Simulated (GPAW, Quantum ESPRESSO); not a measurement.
**Near-edge structure at the O K edge of RbHO (P2_1/m)**

Do two independent programs agree on the O K edge of RbHO (P2_1/m)? The same cell and functional are run with XSpectra and with GPAW.

Main program and level: Quantum ESPRESSO 7.5; core-hole supercells, plane-wave PAW LDA (first program; GPAW 26.7.0 follows as the second).

## Step 1: Set-up

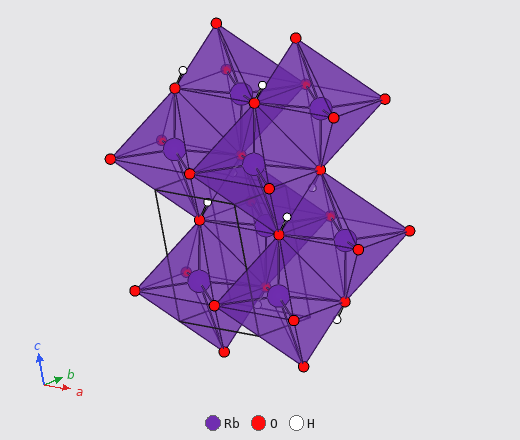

Start, viewed from a free direction; rubidium purple, oxygen red, hydrogen white. 2×1×2 cells are drawn. Some periodic images of atoms are drawn too.

## Step 2: The field without a hole (Quantum ESPRESSO)

A plain self-consistent run shows whether there is a gap, which decides the set-up of the core-hole run.

scf.in reads:

```
&control
   calculation='scf', prefix='x', pseudo_dir='../pp', outdir='tmp', tprnfor=.true.
/
&system
   ibrav=0, nat=6, ntyp=4, nbnd=20
   ecutwfc=50, ecutrho=360
   occupations='smearing', smearing='mv', degauss=0.015
/
&electrons
   conv_thr=6.0e-08, electron_maxstep=120
   mixing_beta=0.5
/
ATOMIC_SPECIES
Rb 1.0 Rb.lda-spn-kjpaw.UPF
O3 1.0 O.lda-n-kjpaw.UPF
O 1.0 O.lda-n-kjpaw.UPF
H 1.0 H.lda-n-kjpaw.UPF
CELL_PARAMETERS angstrom
  4.17235912 0.00000000 0.00000000
  0.00000000 4.15620205 0.00000000
  -1.45568187 0.00000000 5.77172594
ATOMIC_POSITIONS crystal
Rb   0.82666324 0.75000000 0.71171869
Rb   0.17333676 0.25000000 0.28828131
O3   0.67095847 0.75000000 0.23010741
O    0.32904153 0.25000000 0.76989259
H    0.52215110 0.75000000 0.07765031
H    0.47784890 0.25000000 0.92234969
K_POINTS automatic
7 7 5 0 0 0
```

Rb.lda-spn-kjpaw.ld1.in reads:

```
&input
   title='Rb', zed=37., rel=1, iswitch=3, dft='PZ',
   config='[Kr] 5s1 5p0 4d-1'
/
&inputp
   file_pseudopw='Rb.lda-spn-kjpaw.UPF', author='',
   lpaw=.true.,
   pseudotype=3,
   lloc=-1,
   rcloc=1.5,
   which_augfun='PSQ',
   rmatch_augfun_nc=.true.,
   nlcc=.true.,
   new_core_ps=.true.,
   rcore=1.2,
   tm=.true.,
   lgipaw_reconstruction=.true., use_paw_as_gipaw=.true.
/
6
4S  1  0  2.00  0.00  1.30  1.50  0.0
5S  2  0  1.00  0.00  1.30  1.50  0.0
4P  2  1  6.00  0.00  1.40  1.60  0.0
5P  3  1  0.00  0.00  1.40  1.60  0.0
4D  3  2  0.00  0.05  1.20  1.80  0.0
4D  3  2  0.00  1.00  1.20  1.80  0.0
```

O.lda-n-kjpaw.ld1.in reads:

```
&input
   title='O', zed=8., rel=1, iswitch=3, dft='PZ',
   config='[He] 2s2 2p4'
/
&inputp
   file_pseudopw='O.lda-n-kjpaw.UPF', author='',
   lpaw=.true.,
   pseudotype=3,
   lloc=-1,
   rcloc=1.1,
   which_augfun='PSQ',
   rmatch_augfun_nc=.true.,
   nlcc=.true.,
   new_core_ps=.true.,
   rcore=0.7,
   tm=.true.,
   lgipaw_reconstruction=.true., use_paw_as_gipaw=.true.
/
4
2S  1  0  2.00  0.00  1.00  1.30  0.0
2S  1  0  0.00  1.00  1.00  1.30  0.0
2P  2  1  4.00  0.00  0.90  1.35  0.0
2P  2  1  0.00  0.05  0.90  1.35  0.0
```

H.lda-n-kjpaw.ld1.in reads:

```
&input
   title='H', zed=1., rel=1, iswitch=3, dft='PZ',
   config='1s1 2p-2'
/
&inputp
   file_pseudopw='H.lda-n-kjpaw.UPF', author='',
   lpaw=.true.,
   pseudotype=3,
   lloc=1,
   which_augfun='PSQ',
   rmatch_augfun_nc=.true.,
   tm=.true.,
   lgipaw_reconstruction=.true., use_paw_as_gipaw=.true.
/
3
1S  1  0  1.00  0.00  0.80  1.00  0.0
1S  1  0  0.00  0.05  0.80  1.00  0.0
2P  2  1 -1.00  0.05  0.75  0.75  0.0
```

Launch:

```bash
$ OMP_NUM_THREADS=1 mpirun --oversubscribe --bind-to none -np 4 pw.x -nk 4 -in scf.in > scf.out
```

The log of the run:

```text
     [... banner and references ...]
using ibrav=0 with symmetry is DISCOURAGED, use correct ibrav instead

     G-vector sticks info
     --------------------

     Using Slab Decomposition

     bravais-lattice index     =            0
     lattice parameter (alat)  =       7.8846  a.u.
     unit-cell volume          =     675.4305 (a.u.)^3
     number of atoms/cell      =            6
     number of atomic types    =            4
     number of electrons       =        32.00
     number of Kohn-Sham states=           20
     kinetic-energy cutoff     =      50.0000  Ry
     charge density cutoff     =     360.0000  Ry
     scf convergence threshold =      6.0E-08
     mixing beta               =       0.5000
     number of iterations used =            8  plain     mixing
     Exchange-correlation= SLA  PZ   NOGX NOGC
                           (   1   1   0   0   0   0   0)

     celldm(1)=   7.884616  celldm(2)=   0.000000  celldm(3)=   0.000000
     celldm(4)=   0.000000  celldm(5)=   0.000000  celldm(6)=   0.000000

     crystal axes: (cart. coord. in units of alat)
               a(1) = (   1.000000   0.000000   0.000000 )
               a(2) = (   0.000000   0.996128   0.000000 )
               a(3) = (  -0.348887   0.000000   1.383324 )

     reciprocal axes: (cart. coord. in units 2 pi/alat)
               b(1) = (  1.000000 -0.000000  0.252209 )
               b(2) = (  0.000000  1.003887 -0.000000 )
               b(3) = (  0.000000  0.000000  0.722896 )

     PseudoPot. #1 for Rb:     Pseudo is Projector augmented-wave + core cor, Zval =  9.0

     ../pp/O.lda-n-kjpaw.UPF
     Pseudo is Projector augmented-wave + core cor, Zval =  6.0
     Shape of augmentation charge: PSQ
     Using radial grid of 1095 points,  4 beta functions with:
                l(1) =   0
                l(2) =   0
                l(3) =   1
                l(4) =   1
     Q(r) pseudized with 0 coefficients

     ../pp/O.lda-n-kjpaw.UPF
     Pseudo is Projector augmented-wave + core cor, Zval =  6.0
     Shape of augmentation charge: PSQ
     Using radial grid of 1095 points,  4 beta functions with:
                l(1) =   0
                l(2) =   0
                l(3) =   1
                l(4) =   1
     Q(r) pseudized with 0 coefficients

     ../pp/H.lda-n-kjpaw.UPF
     Pseudo is Projector augmented-wave, Zval =  1.0
     Shape of augmentation charge: PSQ
     Using radial grid of  929 points,  2 beta functions with:
                l(1) =   0
                l(2) =   0
     Q(r) pseudized with 0 coefficients

     atomic species   valence    mass     pseudopotential
     Rb                9.00     1.00000     Rb( 1.00)
     O3                6.00     1.00000     O ( 1.00)
     O                 6.00     1.00000     O ( 1.00)
     H                 1.00     1.00000     H ( 1.00)

      2 Sym. Ops. (no inversion) found ( 1 have fractional translation)

   Cartesian axes

     site n.     atom                  positions (alat units)
         1        Rb     tau(   1) = (   0.5783538   0.7470957   0.9845378  )
         2        Rb     tau(   2) = (   0.0727592   0.2490319   0.3987866  )
         3        O3     tau(   3) = (   0.5906770   0.7470957   0.3183132  )
         4        O      tau(   4) = (   0.0604360   0.2490319   1.0650112  )
         5        H      tau(   5) = (   0.4950599   0.7470957   0.1074156  )
         6        H      tau(   6) = (   0.1560531   0.2490319   1.2759088  )

     number of k points=    72  Marzari-Vanderbilt smearing, width (Ry)=  0.0150
                       cart. coord. in units 2pi/alat
        k(    1) = (   0.0000000   0.0000000   0.0000000), wk =   0.0081633
        k(    2) = (   0.0000000   0.0000000   0.1445793), wk =   0.0163265
        k(    3) = (   0.0000000   0.0000000   0.2891585), wk =   0.0163265
        k(    4) = (   0.0000000   0.1434125   0.0000000), wk =   0.0163265
[...]
total energy              =    -549.42514964 Ry
     estimated scf accuracy    <       0.05544703 Ry

[...]
total energy              =    -549.43510452 Ry
[...]
iteration # 11     ecut=    50.00 Ry     beta= 0.50
     Davidson diagonalization with overlap
     ethr =  1.89E-08,  avg # of iterations =  4.6

     total energy              =    -549.43510873 Ry
     estimated scf accuracy    <       0.00000324 Ry

     iteration # 12     ecut=    50.00 Ry     beta= 0.50
     Davidson diagonalization with overlap
     ethr =  1.01E-08,  avg # of iterations =  1.8

     total energy              =    -549.43510886 Ry
     estimated scf accuracy    <       0.00000054 Ry

     iteration # 13     ecut=    50.00 Ry     beta= 0.50
     Davidson diagonalization with overlap
     ethr =  1.68E-09,  avg # of iterations =  4.0

     End of self-consistent calculation

          k = 0.0000 0.0000 0.0000 (  4039 PWs)   bands (ev):

   -21.8336 -21.6943 -13.6189 -13.3833  -6.5279  -5.9670  -5.9051  -5.7080
    -5.6248  -5.5883  -0.9609  -0.6516   2.6579   2.6908   2.8848   2.9737
     6.0277   8.0896   9.9491  10.4234

          k = 0.0000 0.0000 0.1446 (  4030 PWs)   bands (ev):

   -21.8232 -21.7043 -13.6387 -13.3768  -6.4119  -5.9399  -5.9275  -5.6944
    -5.6456  -5.6174  -1.0950  -0.6827   2.6192   2.6668   2.8458   2.9985
     6.4271   8.1882   9.5304   9.8188

          k = 0.0000 0.0000 0.2892 (  4023 PWs)   bands (ev):

   -21.8008 -21.7260 -13.6683 -13.3687  -6.1651  -5.9397  -5.8808  -5.8073
[...]
7.3294   8.3533   8.5794   9.4078

          k = 0.0000 0.1434 0.0000 (  4019 PWs)   bands (ev):

[...]
6.4395   8.3620   9.8129  10.1327

          k = 0.0000 0.1434 0.1446 (  4037 PWs)   bands (ev):

[...]
6.8021   8.4681   9.6106   9.9064

[...]
k = 0.1429 0.0000-0.2531 (  4015 PWs)   bands (ev):

[...]
k = 0.1429 0.0000-0.1085 (  4036 PWs)   bands (ev):

[...]
k = 0.1429 0.1434-0.2531 (  4021 PWs)   bands (ev):

[...]
k = 0.1429 0.1434-0.1085 (  4028 PWs)   bands (ev):

[...]
k = 0.1429 0.2868-0.2531 (  4039 PWs)   bands (ev):

[...]
k = 0.4286 0.2868-0.0365 (  4038 PWs)   bands (ev):

[...]
k = 0.4286 0.4302 0.1081 (  4037 PWs)   bands (ev):

[...]
k = 0.4286 0.4302 0.2527 (  4039 PWs)   bands (ev):

[...]
k = 0.4286 0.4302 0.3972 (  4059 PWs)   bands (ev):

[...]
8.7844   8.8141   9.6650   9.9281

          k = 0.4286 0.4302-0.1811 (  4051 PWs)   bands (ev):

[...]
-5.8372  -5.7914  -1.0531  -0.8785   2.4931   2.5987   2.6508   2.7364
     8.8266   8.9816   9.6370   9.6678

          k = 0.4286 0.4302-0.0365 (  4058 PWs)   bands (ev):

   -21.7287 -21.7165 -13.5390 -13.4734  -6.3428  -6.2766  -6.0545  -5.9233
    -5.8828  -5.8488  -0.9723  -0.8201   2.5667   2.6157   2.6984   2.7490
     8.3170   8.4370  10.0687  10.6350

     the Fermi energy is     4.7072 ev

!    total energy              =    -549.43510914 Ry
     total all-electron energy =    -12212.543853 Ry
     estimated scf accuracy    <       0.00000004 Ry
     smearing contrib. (-TS)   =      -0.00000000 Ry
     internal energy E=F+TS    =    -549.43510914 Ry

     The total energy is F=E-TS. E is the sum of the following terms:
     one-electron contribution =     -47.11070358 Ry
     hartree contribution      =      39.08592604 Ry
     xc contribution           =     -54.77102953 Ry
     ewald contribution        =    -119.29887399 Ry
     one-center paw contrib.   =    -367.34042808 Ry

     convergence has been achieved in  13 iterations

     Forces acting on atoms (cartesian axes, Ry/au):

     atom    1 type  1   force =     0.00068791    0.00000000   -0.00265635
     atom    2 type  1   force =    -0.00069155    0.00000000    0.00265007
     atom    3 type  2   force =     0.01134260    0.00000000    0.02494195
     atom    4 type  3   force =    -0.01134032    0.00000000   -0.02493729
     atom    5 type  4   force =    -0.00945615    0.00000000   -0.02175615
     atom    6 type  4   force =     0.00945751    0.00000000    0.02175776

     Total force =     0.051399     Total SCF correction =     0.000350

     XML data file, charge density, pseudopotentials, collected wavefunctions

=------------------------------------------------------------------------------=
   JOB DONE.
=------------------------------------------------------------------------------=
```

It took 32 s on 4 MPI ranks of Arm Neoverse V2, shared host; peak memory 0.18 GiB; 2.1 min of CPU time.

Absorbing atoms carry a label of their own (element plus a letter or digit), as the spectrum program needs them as separate species.

The mesh shows a gap of 3.00 eV, so the hole is first treated in a charged cell, without the excited electron.

## Step 3: Spectrum without a core hole, O atom 3 (Quantum ESPRESSO)

Without a hole the spectrum is the empty density of states of the right symmetry on the absorber, weighted by matrix elements. It needs only the small cell and serves as the baseline.

The absorber has 1 H at 0.97 Å, 1 Rb at 2.78 Å, 4 Rb at 2.91 to 3.02 Å and 1 Rb at 3.31 Å (7-fold, site symmetry m).

xspectra.in reads:

```
&input_xspectra
   calculation='xanes_dipole', edge='K'
   prefix='x', outdir='tmp', xiabs=2, xe0=4.529
   xonly_plot=.false., x_save_file='xanes.sav'
   xniter=3000, xcheck_conv=20, xerror=0.005
   xcoordcrys=.false., xepsilon(1)=1, xepsilon(2)=0, xepsilon(3)=0
/
&plot
   xnepoint=413, xemin=-10, xemax=45, terminator=.true., cut_occ_states=.true.
   xgamma=0.4
/
&pseudos
   filecore='../O.wfc'
/
&cut_occ
   cut_desmooth=0.1, cut_stepl=0.05, cut_stepu=0.05, cut_ierror=1e-5
/
6 6 4 0 0 0
```

Launch:

```bash
$ OMP_NUM_THREADS=1 mpirun --oversubscribe --bind-to none -np 4 xspectra.x -nk 4 -in xspectra.in > xspectra.out
```

The log of the run:

```text
     [... banner and references ...]
Reading input_file

     calculation: xanes_dipole

     xepsilon  [cartesian coordinates]:   1.000000   0.000000   0.000000

     xonly_plot: FALSE
        => complete calculation: Lanczos + spectrum plot

     filecore (core-wavefunction file): ../O.wfc

     main plot parameters:
        cut_occ_states: TRUE
        gamma_mode:  constant
        -> using xgamma [eV]:  0.40
        xemin [eV]: -10.00
        xemax [eV]:  45.00
        xnepoint:  413
        xe0 [eV]:   4.529000 (energy zero read in input file)

[...]
Results of STEP 1 successfully written in x_save_file
     x_save_file name:
     ->  xanes.sav
     x_save_file version:  2

     ... End STEP 1 ...

     ... Begin STEP 2 ...

     The spectrum is calculated using the following parameters:
        xe0 [eV]:    4.5290
        the occupied states are elimintate from the spectrum
        xemin [eV]: -10.00
        xemax [eV]:  45.00
        xnepoint:  413
        constant broadening parameter [eV]:    0.400
        Core level energy [eV]:  -543.1
         (from electron binding energy of neutral atoms in X-ray data booklet)

     Cross-section successfully written in xanes.dat

     ... End STEP 2 ...

                                END JOB XSpectra
```

Wall time 93 s (4 MPI ranks); peak memory 0.13 GiB; 6.1 min of CPU time.

The O K spectrum, O atom 3, no core hole (energy from the lowest empty level; intensity scaled to a mean of 1 over the first 20 eV; the points at xe0, where the cut of filled states can leave a spike, are interpolated; polarised curves are means over the symmetry-equivalent atoms):

```
E (eV)  isotropic  ε ∥ x  ε ∥ y  ε ∥ z
  -2.0       0.04   0.04   0.04   0.05
  -0.5       0.08   0.07   0.07   0.10
   1.0       0.30   0.24   0.25   0.42
   2.5       1.24   0.99   0.99   1.74
   4.0       1.16   1.14   1.15   1.20
   5.5       1.33   1.44   1.31   1.24
   7.0       1.42   1.21   1.55   1.51
   8.5       1.29   1.52   0.98   1.36
  10.0       0.95   0.98   0.59   1.29
  11.5       0.85   0.64   0.76   1.16
  13.0       0.77   0.64   0.61   1.05
  14.5       0.78   0.65   0.80   0.88
  16.0       1.36   1.48   1.43   1.18
  17.5       1.02   0.96   0.79   1.32
  19.0       0.77   0.68   0.68   0.94
  20.5       0.73   0.68   0.66   0.84
  22.0       0.75   0.65   0.74   0.87
  23.5       0.76   0.76   0.75   0.77
  25.0       0.76   0.72   0.81   0.75
  26.5       0.75   0.75   0.73   0.76
  28.0       0.69   0.72   0.69   0.67
  29.5       0.70   0.74   0.72   0.63
  31.0       0.54   0.60   0.48   0.53
```

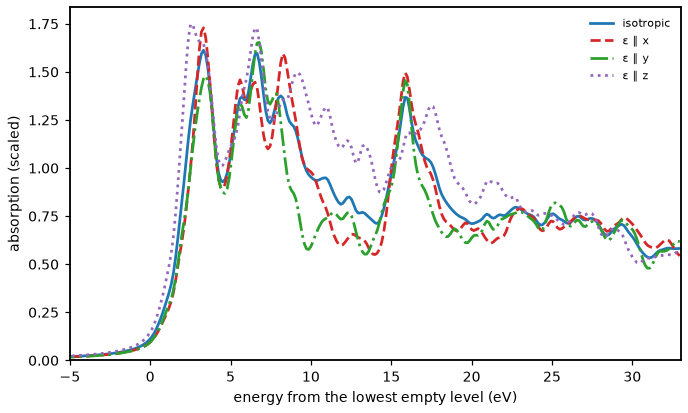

The O K edge, O atom 3, no core hole: main maxima at 3.3, 6.7 and 8.1 eV.

Main maxima below 24 eV (height): 3.3 eV (1.61), 6.7 eV (1.60), 8.1 eV (1.38), 12.4 eV (0.85), 15.9 eV (1.37) and 22.8 eV (0.80). A K edge sees empty p states on the absorber.

## Step 4: Another broadening

The final state's lifetime shortens with energy, so measured features broaden above the edge; the saved Lanczos coefficients are redrawn with a width that grows.

xspectra_plot.in reads:

```
&input_xspectra
   calculation='xanes_dipole', edge='K'
   prefix='x', outdir='tmp', xiabs=2, xe0=4.529
   xonly_plot=.true., x_save_file='xanes.sav'
   xniter=3000, xcheck_conv=20, xerror=0.005
   xcoordcrys=.false., xepsilon(1)=1, xepsilon(2)=0, xepsilon(3)=0
/
&plot
   xnepoint=413, xemin=-10, xemax=45, terminator=.true., cut_occ_states=.true.
   gamma_mode='variable', gamma_energy(1)=4, gamma_energy(2)=25, gamma_value(1)=0.3, gamma_value(2)=2.5
/
&pseudos
   filecore='../O.wfc'
/
&cut_occ
   cut_desmooth=0.1, cut_stepl=0.05, cut_stepu=0.05, cut_ierror=1e-5
/
6 6 4 0 0 0
```

Launch:

```bash
$ OMP_NUM_THREADS=1 xspectra.x -in xspectra_plot.in > xspectra_plot.out
```

The log of the run:

```text
     [... banner and references ...]
Reading input_file
     -------------------------------------------------------------------------

     calculation: xanes_dipole

     xonly_plot: TRUE
        => only the spectrum plot

     main plot parameters:
        cut_occ_states: TRUE
        gamma_mode:  variable
        -> first, constant up to point ( 4.00, 0.30) [eV]
        -> then, linear up to point (25.00, 2.50) [eV]
        -> finally, constant up to xemax
        xemin [eV]: -10.00
        xemax [eV]:  45.00
        xnepoint:  413
[...]
xemin [eV]: -10.00
        xemax [eV]:  45.00
        xnepoint:  413
        energy-dependent broadening parameter:
         -> first, constant up to point ( 4.00, 0.30) [eV]
         -> then, linear up to point (25.00, 2.50) [eV]
         -> finally, constant up to xemax
        Core level energy [eV]:  -543.1
         (from electron binding energy of neutral atoms in X-ray data booklet)

     Cross-section successfully written in xanes.dat

     -------------------------------------------------------------------------
                                END JOB XSpectra
     -------------------------------------------------------------------------
[key lines of the parts left out:]
Fermi level [eV]:   3.0303
```

It took 6.1 s on 1 MPI rank; peak memory 0.04 GiB.

With a Lorentzian half width 0.3 eV up to 4 eV, rising linearly to 2.5 eV at 25 eV (counted from xe0, 1.5 eV below the zero used here), the maxima are 3.3 eV (1.68), 6.5 eV (1.44) and 16.0 eV (1.00).

## Step 5: Supercell without a hole, the energy reference (Quantum ESPRESSO)

The photon energy needs a difference of total energies, so the cell and mesh of the coming hole run are first run without a hole.

scf.in reads:

```
&control
   calculation='scf', prefix='x', pseudo_dir='../pp', outdir='tmp', tprnfor=.true.
/
&system
   ibrav=0, nat=12, ntyp=3, nbnd=36
   ecutwfc=50, ecutrho=360
   occupations='fixed'
/
&electrons
   conv_thr=1.2e-07, electron_maxstep=120
   mixing_beta=0.5
/
ATOMIC_SPECIES
Rb 1.0 Rb.lda-spn-kjpaw.UPF
O 1.0 O.lda-n-kjpaw.UPF
H 1.0 H.lda-n-kjpaw.UPF
CELL_PARAMETERS angstrom
  -4.17235912 4.15620205 0.00000000
  -4.17235912 -4.15620205 0.00000000
  2.71667724 0.00000000 5.77172594
ATOMIC_POSITIONS crystal
Rb   0.31752772 0.56752772 0.71171869
Rb   0.81752773 0.06752772 0.71171869
Rb   0.18247227 0.93247227 0.28828131
Rb   0.68247227 0.43247228 0.28828131
O    0.15457447 0.40457447 0.23010741
O    0.65457447 0.90457447 0.23010741
O    0.34542553 0.09542553 0.76989259
O    0.84542553 0.59542553 0.76989259
H    0.15274961 0.40274961 0.07765031
H    0.65274961 0.90274961 0.07765031
H    0.34725039 0.09725040 0.92234969
H    0.84725039 0.59725039 0.92234969
K_POINTS automatic
3 3 3 0 0 0
```

Launch:

```bash
$ OMP_NUM_THREADS=1 mpirun --oversubscribe --bind-to none -np 4 pw.x -nk 4 -in scf.in > scf.out
```

The log of the run:

```text
     [... banner and references ...]
[banner, memory and clock lines left out]
Found identity + ( -0.5000  0.5000  0.0000) symmetry
     This is a supercell, fractional translations are disabled
     using ibrav=0 with symmetry is DISCOURAGED, use correct ibrav instead

     G-vector sticks info

     bravais-lattice index     =            0
     lattice parameter (alat)  =      11.1290  a.u.
     unit-cell volume          =    1350.8609 (a.u.)^3
     number of atoms/cell      =           12
[...]
Forces acting on atoms (cartesian axes, Ry/au):

     atom    1 type  1   force =     0.00071023    0.00000071   -0.00273183
     atom    2 type  1   force =     0.00070923   -0.00000162   -0.00273491
     atom    3 type  1   force =    -0.00070923    0.00000162    0.00273491
[...]
atom   11 type  3   force =     0.00943276   -0.00000011    0.02168254
     atom   12 type  3   force =     0.00943473    0.00000009    0.02168703

     Total force =     0.072611     Total SCF correction =     0.000100

     XML data file, charge density, pseudopotentials, collected wavefunctions
[key lines of the parts left out:]
!    total energy              =   -1098.87008044 Ry
convergence has been achieved in  13 iterations
```

The job ended after 42 s (4 MPI ranks; peak memory 0.29 GiB; 2.8 min of CPU time).

Reference energy: -332320.246 eV with the cores included.

[end of part 1 of 6]

[Banner, clock and machine lines of the logs are left out without a mark of their own.]

[Logs are printed without paths, hosts, clocks, repeated set-up lines and the standing remarks that a program may print on its own settings, such as how far it seeks lower states.]

[Hosts, paths, dates, database ids (printed as entryN), source tags and the programs' standing remarks are cut or masked in the printed files.]

[Lists of maxima count a maximum above −3 eV only where it reaches 4 % of the highest in the window and stands out from its surroundings by 2 % of it (1.5 % where it reaches 55 %); shoulders and weaker maxima are passed over, and of the rest the first, up to two pre-edge ones and the few strongest are named.]
